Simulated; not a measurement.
# WCl+ (triplet): correlated methods under varied settings

Aim: run WCl+ (triplet) at one geometry under a spread of methods and options, and see what each costs and gives.

Method: the settings change from run to run; program: unnamed code, Gaussian basis.

22 further runs of the same task are left out: 5 for a known fault of the program, 7 that didn't finish, 10 set aside as unsound or not needed.

### Step 1. The geometry

The geometry is a PBE0/def2-TZVP stationary point (not a proven minimum) of the parent state, kept for this charge and spin. No spin-orbit coupling is included. Elements past krypton take def2 core potentials.

2 atoms, charge 1, spin multiplicity 3.

Atoms are counted from 1 here; the program's logs count them from 0.

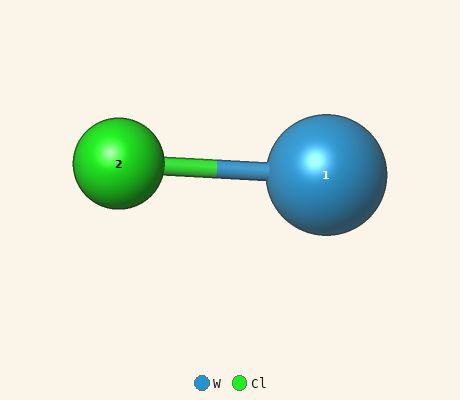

The structure; tungsten blue, chlorine green; atoms are numbered from 1 in the order of the file.

### Step 2. HF/def2-SVP

Contents of in.yaml:

```yaml
crystal:
  periodic: [false, false, false]
  atoms:
    - {symbol: W, position_ang: [0.000000, 0.000000, 0.000000]}
    - {symbol: Cl, position_ang: [0.000000, 0.000000, 2.233000]}
basis:
  gaussian: {orbitals: def2-SVP, point_charges: [{charge: -0.50, position_ang: [4.465, -0.567, -0.197]}]}
total_charge: 1
magnetization: {spin_polarized: true, initial_magnetization: 2}
hamiltonian: {xc: hf}
output: {forces: true, orbitals: {seedname: orbitals}}
```

Launch:

```
dft run in.yaml --threads 1 --pin off --events-out ev --progress --plain --max-ram 2393MiB
```

The log of the run (excerpt; [...] marks lines left out):

```text
Functional definition: HF
  name "HF"
  cite "Fock, Z. Phys. 61, 126 (1930) doi:10.1007/BF01340294"
  parent pbe
[...]
475 factors; integrals over basis functions are off by at most 1.2e-3 eV
[...]
mean field -14299.48429371 eV, -525.4963552554 hartree, gradient 2.9e-9 eV, S^2 2.998222; 7 other end points of the search recorded, 0 dependent functions left out
[...]
reference -14299.48429371 eV, -525.4963552554 hartree; 16, 14 occupied and 34, 36 virtual orbitals, 475 factors
Total energy: -14299.48429371 eV, -525.4963552554 hartree
Atom 0 at     0.000000     0.000000     0.000000 Å, force     0.486685    -0.061803     0.254758 eV/Å
Atom 1 at     0.000000     0.000000     2.233000 Å, force    -0.102120     0.012968    -0.220654 eV/Å
Dipole moment:     0.103794    -0.013181    -1.082451 e Å
```

It took 7 s on 1 thread of Arm Neoverse V2, shared host.

From the report: ⟨S²⟩ of the determinant 2.998 (pure triplet: 2.00). The determinant is far from a pure spin state, so its energy mixes those of several spin states (harmless only where they are near-degenerate, as at dissociation).

### Step 3. MP2 on ROHF/def2-mTZVP

Contents of in.yaml:

```yaml
crystal:
  periodic: [false, false, false]
  atoms:
    - {symbol: W, position_ang: [0.000000, 0.000000, 0.000000]}
    - {symbol: Cl, position_ang: [0.000000, 0.000000, 2.233000]}
basis:
  gaussian: {orbitals: def2-mTZVP}
total_charge: 1
magnetization: {spin_polarized: false, initial_magnetization: 2}
correlation: {method: mp2, electrons: outside_noble_gas}
output: {forces: true}
```

The command is unchanged.

The log of the run (excerpt; [...] marks lines left out):

```text
Functional definition: HF
  name "HF"
  cite "Fock, Z. Phys. 61, 126 (1930) doi:10.1007/BF01340294"
  parent pbe
[...]
595 factors; integrals over basis functions are off by at most 3.3e-4 eV
[...]
mean field -14300.58508346 eV, -525.5368085323 hartree, gradient 4.0e-6 eV, S^2 2.000000; 30 other end points of the search recorded, 0 dependent functions left out
[...]
unrestricted determinant -14301.45420704 eV, -525.5687482349 hartree, S^2 3.0130
9 core orbitals not correlated: weight in the atoms' cores, before any rotation towards them, 0.998 or more for the frozen orbitals, at most 0.001 for the correlated occupied ones
reference -14300.58508346 eV, -525.5368085323 hartree; 7, 5 occupied and 42, 44 virtual orbitals, 595 factors
second order -5.30383553 eV of doubles, -0.01893075 eV of singles
[...]
Total energy: -14305.90784973 eV, -525.7324165850 hartree
Atom 0 at     0.000000     0.000000     0.000000 Å, force     0.000000    -0.000000     1.908351 eV/Å
Atom 1 at     0.000000     0.000000     2.233000 Å, force    -0.000000     0.000000    -1.908351 eV/Å
Dipole moment:     0.035902     0.000000    -0.704983 e Å
```

Run time: 10 s. Hardware: 1 thread of Arm Neoverse V2, shared host.

### Step 4. CCSD/def2-mTZVP

Contents of in.yaml:

```yaml
crystal:
  periodic: [false, false, false]
  atoms:
    - {symbol: W, position_ang: [0.000000, 0.000000, 0.000000]}
    - {symbol: Cl, position_ang: [0.000000, 0.000000, 2.233000]}
basis:
  gaussian: {orbitals: def2-mTZVP, fitting: {mean_field: def2-universal-jkfit}}
total_charge: 1
magnetization: {spin_polarized: true, initial_magnetization: 2}
hamiltonian: {xc: {name: PBE}}
correlation: {method: ccsd, electrons: outside_noble_gas}
accuracy: high
scf: {omitted_lower_state_checks: [cluster_reference]}
```

Same command.

The log of the run (excerpt; [...] marks lines left out):

```text
Functional definition: PBE
  name "PBE"
  cite "Perdew, Burke & Ernzerhof, Phys. Rev. Lett. 77, 3865 (1996) doi:10.1103/PhysRevLett.77.3865"
  parent pbe
[...]
355 factors; integrals over basis functions are off by at most 2.7e-2 eV
[...]
mean field -14333.12489909 eV, -526.7326247005 hartree, gradient 1.4e-8 eV, S^2 2.934559; 22 other end points of the search recorded, 0 dependent functions left out
9 core orbitals not correlated: weight in the atoms' cores, before any rotation towards them, 0.997 or more for the frozen orbitals, at most 0.002 for the correlated occupied ones
reference -14300.49659290 eV, -525.5335565645 hartree; 7, 5 occupied and 42, 44 virtual orbitals, 355 factors
second order -5.93499474 eV of doubles, -0.64537093 eV of singles
cycle   1  -5.85444652 eV  change    6.5e-1 eV  update   1.7e-1
[...]
cycle  54  -7.04422492 eV  change   2.7e-10 eV  update  1.6e-10
WARN: the results are in doubt because among natural orbitals the method converges to other amplitudes
Total energy: -14307.54081782 eV, -525.7924270556 hartree
In doubt: among natural orbitals the method converges to other amplitudes
Checks for a lower state left out: cluster_reference
```

Run time: 51 s. Hardware: 1 thread of Arm Neoverse V2, shared host.

From the report: ⟨S²⟩ of the determinant 2.935 (pure triplet: 2.00); correlation -7.0442 eV; T1 0.068; largest double amplitude 0.68. The determinant is far from a pure spin state, so its energy mixes those of several spin states (harmless only where they are near-degenerate, as at dissociation). The orbitals are Kohn-Sham ones, so correlation energy and T1 don't compare with those on Hartree-Fock orbitals. The program marks this result as in doubt; its last lines say why.

### Step 5. The runs in one table

 † marks a result that the program doubts.

```
                              level         correlated  functions  energy (eV)  time
HF/def2-SVP (beside a point charge)                            50  -14299.4843   7 s
             MP2 on ROHF/def2-mTZVP  outside noble gas         58  -14305.9078  10 s
CCSD/def2-mTZVP (on PBE orbitals) †  outside noble gas         58  -14307.5408  51 s
```

### Step 6. What came out

| quantity | value |
| --- | --- |
| runs | 3 |
| quickest | HF/def2-SVP (beside a point charge), 7 s |
| slowest | CCSD/def2-mTZVP (on PBE orbitals) †, 51 s |

**Reading.** Total energies in different bases, with other cores or another treatment of relativity can't be set against each other. CCSD/def2-mTZVP (on PBE orbitals) † took 7 times as long as HF/def2-SVP (beside a point charge); the jobs differ in more than the method.
